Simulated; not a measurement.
## Single-point calculation, with input and output: YCl3

The run: single-point calculation of YCl3 (C2/m, 8 atoms in the cell). Method and program: DFT, PBE, plane waves, PAW, no spin polarisation.

The structure derives from a Materials Project entry.

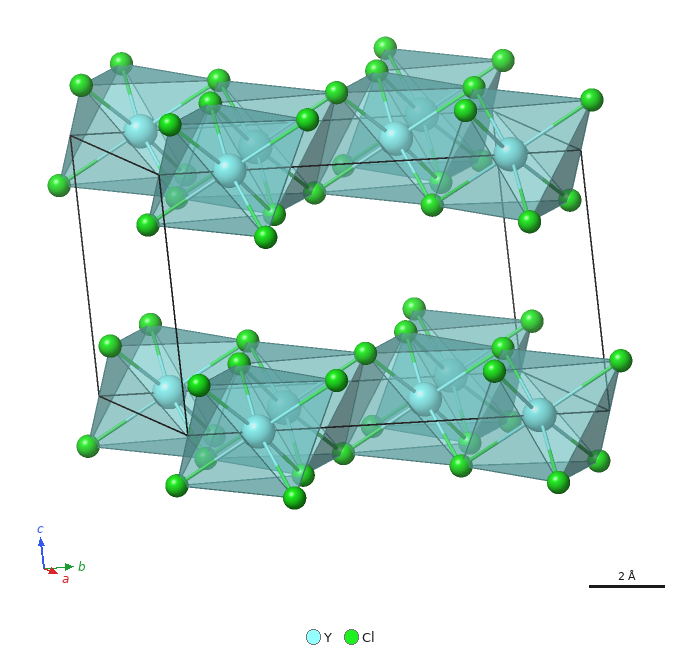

The structure (polyhedral view of the cell 2 times as large as that of the calculation, set on its symmetry axes, seen slightly off an axis; polyhedra are completed across the faces of the cell).

## Input
```yaml
crystal:
  lattice:
    - [3.4947753454, -6.0459210117, 0.0063329437]
    - [3.4947753454, 6.0459210117, 0.0063329437]
    - [-2.2894744636, 0.0, 6.7615455133]
  atoms:
    - { symbol: "Y", position: [0.1665958888, 0.8334041112, 0.0] }
    - { symbol: "Y", position: [0.8334041112, 0.1665958888, 0.0] }
    - { symbol: Cl, position: [0.9465172631, 0.5719554207, 0.2207106505] }
    - { symbol: Cl, position: [0.4280445793, 0.0534827369, 0.7792893495] }
    - { symbol: Cl, position: [0.8037331402, 0.8037331402, 0.7781617497] }
    - { symbol: Cl, position: [0.1962668598, 0.1962668598, 0.2218382503] }
    - { symbol: Cl, position: [0.5719554207, 0.9465172631, 0.2207106505] }
    - { symbol: Cl, position: [0.0534827369, 0.4280445793, 0.7792893495] }
basis:
  ecutwfc: 420
kpoints:
  mp_grid: { grid: [2, 2, 2] }
hamiltonian:
  xc: pbe
scf:
  occupations: { method: gaussian, width: 0.02 }
output:
  forces: true
  eigenvalues: true
  stress: true
```

Command:
```bash
dft run input.yaml --threads 8 --pin off --max-ram 14336MiB --backend cpu --events-out ev --progress --plain --runs-dir out
```

## What the program printed
```
Engine: dft, aarch64-unknown-linux-gnu
Pseudopotentials: kind: paw
Pseudopotential: Y, paw, valence charge 11, recommended cutoff 420 eV (normal), Y.paw
Pseudopotential: Cl, paw, valence charge 7, recommended cutoff 420 eV (normal), Cl.paw
Functional definition: PBE
  parameter kappa = 0.804
  parameter beta = 0.06672455060314922
  exchange = pbe_x(kappa = kappa, mu = beta*pi^2/3)
  correlation = pbe_c(beta = beta)
Crystal: 8 atoms, lattice volume = 285.907 Å³
Basis set: ecut = 420 eV, 5587 PW (Γ), exchange–correlation on 96×96×96 points (8 copies of the dense FFT grid, shifted against one another)
Bands: 40, of which v1, the nominal top of the filled ones, is band 32 counted from 1 (31 counted from 0)
Symmetry: 4 space group operations
Space group: C2/m (ITA 12), of the structure as read, at distance tolerance 6.6e-5 Å
k-points: 6 of 8
Non-local potential: Y, projectors of the file, l = 0: 3, l = 1: 2, l = 2: 2, l = 3: 1
Non-local potential: Cl, projectors of the file, l = 0: 2, l = 1: 2, l = 2: 2
PAW form: soft (Blöchl's): semilocal exchange-correlation on the pseudo side does not see the compensation charge
PAW one-centre angular grid: Y, 590 points (default); XC on 64 Gauss nodes
PAW one-centre angular grid: Cl, 110 points (default); XC on 64 Gauss nodes
Initial density: superposition of atomic densities (neutral atoms: chi_scale 0, normalization atom), corrected by the library's trained network
Initial wavefunctions: pseudopotential atomic-orbital guess
Functional: x = pbe(κ = 0.804, μ = 0.2195149727645171), c = pbe(β = 0.06672455060314922)
SCF iter   1: F=—  HF=-14192.852658 eV  |F-HF|=—  |Δ(HF+E_count)|=         —  Δρ=6.99e-4  dr2=9.77e-4  ethr=1.77e-3  ⟨swp⟩=7.2  Hψ=963  notcnv=0
preconditioner: auto → Resta (q_TF=auto, 2.126 Å⁻¹)  ε∞=3.4  [insulator: Δε(μ)=5.024 eV  Ē_g=9.756 eV  σ=0.020 eV  W_gap=1.00  n_scr=44 (ndim 8)  ℏωp=15.2 eV  f_vac=0.247  D(μ)=0.00/eV (n_scr^D=0)  ε∞_Penn≈3.4]
SCF iter   2: F=—  HF=-14192.855358 eV  |F-HF|=—  |Δ(HF+E_count)|=   2.70e-3  Δρ=4.12e-4  dr2=3.05e-4  ethr=1.53e-6  ⟨swp⟩=3.3  Hψ=616  notcnv=0  defer=11
SCF iter   3: F=—  HF=-14192.855694 eV  |F-HF|=—  |Δ(HF+E_count)|=   3.36e-4  Δρ=1.10e-4  dr2=5.39e-5  ethr=4.77e-7  ⟨swp⟩=2.0  Hψ=380  notcnv=0  defer=5
automatic band count: iteration 3 solves 39 bands in place of 40: the levels show a gap, and the empty bands left out lie too high to hold charge; the band table lists the bands solved (type scf.n_extra_bands for more)
SCF iter   4: F=—  HF=-14192.855951 eV  |F-HF|=—  |Δ(HF+E_count)|=   2.57e-4  Δρ=3.55e-5  dr2=4.42e-6  ethr=8.43e-8  ⟨swp⟩=2.2  Hψ=337  notcnv=0  defer=5
SCF iter   5: F=—  HF=-14192.855955 eV  |F-HF|=—  |Δ(HF+E_count)|=   4.40e-6  Δρ=1.19e-5  dr2=7.87e-7  ethr=6.91e-9  ⟨swp⟩=2.0  Hψ=335  notcnv=0  defer=5
SCF iter   6: F=-14192.855956 eV  HF=-14192.855956 eV  |F-HF|=2.07e-9  |Δ(HF+E_count)|=   2.41e-7  Δρ=3.04e-6  dr2=4.46e-8  ethr=1.56e-10  ⟨swp⟩=7.7  Hψ=1047  notcnv=0
SCF 1 converged in 6 iterations: F = -14192.855956 eV  dr2 = 4.46e-8
  greatest PAW one-centre occupation: 0.993 electrons in one spin orbital (limit 2), on the Y atom at site 1 (counted from 0), in its partial waves of l = 0
SCF converged after 6 iterations
Free energy (F): -14192.855956 eV
Harris-Foulkes:  -14192.855956 eV  (|F-HF|=2.07e-9)
Internal energy: -14192.855956 eV  (E = F + TS)
E sigma→0 (E₀):  -14192.855956 eV
Fermi energy:    2.173905 eV
--- Per-component energies (eV) ---
  E_band       = -610.684849
  E_kinetic    = 1573.660671
  E_local      = -4381.785324  (includes V_loc(G=0)·N_el)
  E_nonlocal   = 269.293261
  E_hartree    = 1573.174425
  E_xc         = -990.435405
  E_vxc        = -1131.234004  (∫ρ·V_xc dr)
  E_paw        = -9605.988543  (= ΣΔE_a)
  E_vpaw       = -86.972214  (= ΣTr[D̂ρ^β])
  E_aug_tail   = 0.000545  (compensation charges beyond the density's cutoff)
  E_ewald      = -2630.775586
  E_smearing   = -0.000000  (= −TS)
  E_closure    = -0.000000  (closes the sum)
  Σ components = -14192.855956   (vs F -14192.855956, Δ=0.00e0)
--- Forces (eV/Å), atoms counted from 1 ---
  atom   1  Y     -0.00000000     0.00013974    -0.00000000
  atom   2  Y      0.00000000    -0.00013974     0.00000000
  atom   3  Cl     0.00051171     0.00056864     0.00193036
  atom   4  Cl    -0.00051171     0.00056864    -0.00193036
  atom   5  Cl    -0.00010960    -0.00000000    -0.00222168
  atom   6  Cl     0.00010960     0.00000000     0.00222168
  atom   7  Cl     0.00051171    -0.00056864     0.00193036
  atom   8  Cl    -0.00051171    -0.00056864    -0.00193036
  max |Σ_I F_I| component: 0.00e0 eV/Å
--- Stress (GPa, compression-positive) ---
        0.019428       0.000000       0.002879
        0.000000       0.024105       0.000000
        0.002879       0.000000       0.035017
  P = ⅓ Tr σ = 0.0262 GPa (0.262 kbar)
--- Band table (eV; the first three rows and the last of 6) ---
  k-point 0: bands = ["-40.7732", "-40.7640", "-20.8672", "-20.8670", "-20.8367", "-20.7648", "-20.7394", "-20.7387", "-13.1472", "-12.7546", "-12.7499", "-12.6698", "-12.6641", "-12.6123", "-2.4340", "-2.3146", "-1.8288", "-1.7885", "-1.7418", "-1.7269", "-1.7119", "-1.6893", "-1.4382", "-1.0264", "-1.0249", "-0.9153", "-0.5008", "-0.4744", "-0.4436", "-0.4375", "-0.4284", "-0.3435", "5.1055", "5.2320", "5.2438", "5.2625", "5.3205", "5.3231", "6.0164"]
  k-point 1: bands = ["-40.7732", "-40.7640", "-20.8672", "-20.8670", "-20.8369", "-20.7648", "-20.7394", "-20.7387", "-13.1164", "-12.7549", "-12.7512", "-12.6693", "-12.6634", "-12.6475", "-2.4319", "-2.0548", "-1.8108", "-1.7831", "-1.7486", "-1.7358", "-1.7132", "-1.6806", "-1.4400", "-1.0450", "-1.0302", "-0.8943", "-0.7937", "-0.4790", "-0.4659", "-0.4591", "-0.4391", "-0.4256", "5.0478", "5.2322", "5.2443", "5.2628", "5.3095", "5.3425", "7.1305"]
  k-point 2: bands = ["-40.7701", "-40.7671", "-20.8795", "-20.8364", "-20.8145", "-20.7875", "-20.7716", "-20.7259", "-12.9775", "-12.8790", "-12.7759", "-12.7181", "-12.6527", "-12.6014", "-2.3312", "-2.1405", "-1.9931", "-1.8693", "-1.8667", "-1.7669", "-1.6323", "-1.3121", "-1.2871", "-1.1925", "-0.9604", "-0.9497", "-0.7275", "-0.6182", "-0.5450", "-0.4466", "-0.4029", "-0.3796", "4.7850", "4.8503", "5.2231", "5.2506", "5.6838", "5.7352", "6.7347"]
  k-point 5: bands = ["-40.7701", "-40.7671", "-20.8794", "-20.8368", "-20.8142", "-20.7880", "-20.7708", "-20.7264", "-12.9587", "-12.8713", "-12.7860", "-12.7097", "-12.6785", "-12.6014", "-2.3387", "-2.1247", "-2.0110", "-1.9031", "-1.8439", "-1.7163", "-1.6307", "-1.3411", "-1.2314", "-1.2240", "-0.9744", "-0.8427", "-0.7573", "-0.6140", "-0.5948", "-0.5069", "-0.3851", "-0.3782", "4.8016", "4.8066", "5.1574", "5.2261", "5.6382", "5.7402", "6.5889"]
```

## Summary

```json
{"quantity": "outcome", "value": "converged"}
{"quantity": "space group (tolerance 0.01 Å)", "value": "C2/m (12)"}
{"quantity": "electrons treated", "value": "64"}
{"quantity": "free energy", "value": "−14192.8560 eV"}
{"quantity": "Fermi energy", "value": "2.174 eV"}
{"quantity": "gap on the k-point mesh", "value": "5.03 eV"}
{"quantity": "pressure", "value": "0.03 GPa"}
{"quantity": "largest force (length of the vector)", "value": "0.002 eV/Å"}
{"quantity": "hardware", "value": "8 threads of Arm Neoverse V1, 24 GiB of memory available, shared host"}
{"quantity": "wall time", "value": "0.64 s (CPU time 4 s)"}
{"quantity": "peak memory", "value": "0.63 GiB"}
```

## Notes

Settings chosen away from the usual ones: kpoints.mp_grid.grid set to [2, 2, 2] (from [4, 4, 4]). These settings are looser than, or depart from, a standard set-up, so the numbers are not reference values for this system.
